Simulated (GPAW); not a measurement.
NbMoS$_{4}$

```
Mo Nb S
1.0
     5.70307    0.00000    0.00000
     0.00000    3.28607    0.00000
    -1.92427    0.00000    6.24796
Mo Nb S
1 1 4
Cartesian
  -1.9024 0.0000 6.2433
  0.8985 1.6430 6.2422
  -0.0551 0.0000 4.6853
  2.8639 1.6430 4.7248
  4.7874 1.6430 1.5155
  1.8696 0.0000 1.5557
```

Space group Pm; a structure from a database of computed crystals, not necessarily the ambient phase; computed pressure about −4 GPa in this cell.

These are results of Kohn-Sham DFT of a periodic cell, PBEsol, PAW data sets made by gpaw-setup for the functional (GPAW), not measurements.

Core electrons are frozen (PAW), and the valence fields are smoothed inside the atomic spheres.

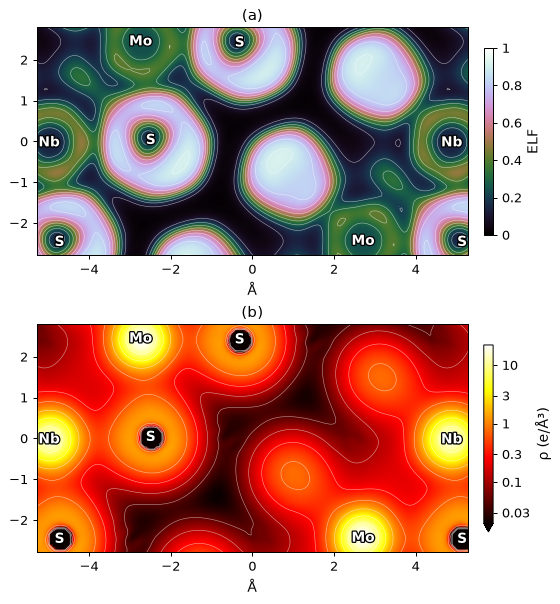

Figure 1. (a) ELF; (b) valence pseudo-density on the (111) plane of the conventional cell.

Read the bonding off the picture.

Answer. Atoms in the plane: Mo, Nb and S. Atoms just off the plane (S, 0.8 Å away) can leave unmarked features too. Mo–S (2.42 Å): the density is about 0.59 e/Å³ at the midpoint; the ELF peaks at about 0.80 in the valence shell of S, 0.9 Å from its nucleus, and is about 0.50 at the midpoint. Nb–S (2.46 Å): ρ at the midpoint is about 0.55 e/Å³; the ELF peaks at about 0.80 in the valence shell of S, 0.9 Å from its nucleus, and is about 0.45 at the midpoint. Between the atoms the lowest density in this plane is 0.02 e/Å³.

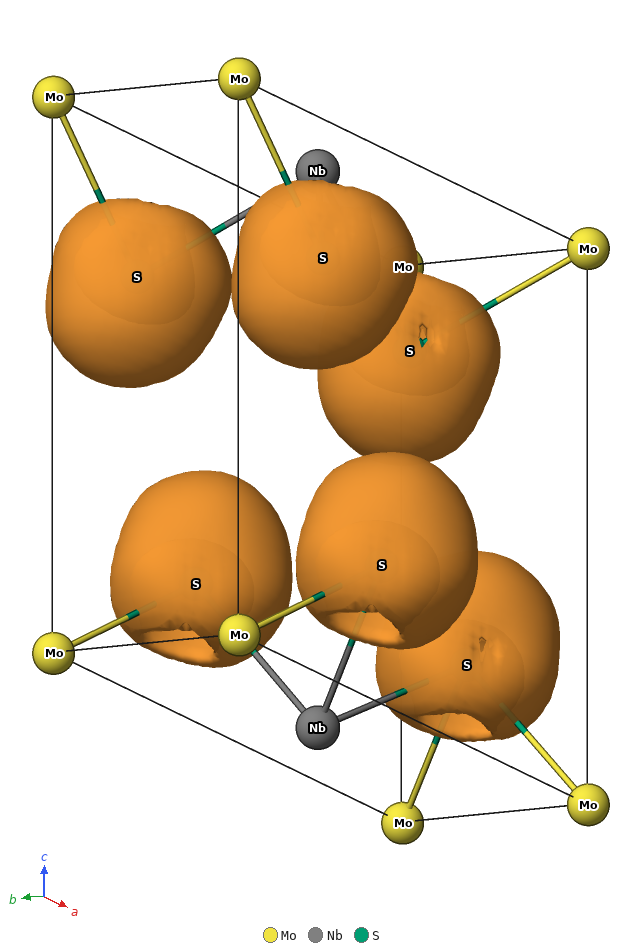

Figure 2. Isosurface of the ELF at 0.75 (orange), seen at an oblique angle. Only the valence region is drawn (cores and ρ < 0.01 e/Å³ removed). Sticks mark near contacts.

Where are the electrons localised?

Answer. The ELF exceeds this value in four regions wrapped around S (the valence shell of each), counted in one cell of 6 atoms. Any copies at cell faces, edges or corners count once.

The PBEsol single point behind this (6 atoms in its input) took 4.3 min of wall time on one thread of Intel Xeon at 2.7 GHz. The host was shared, so the time is rough.
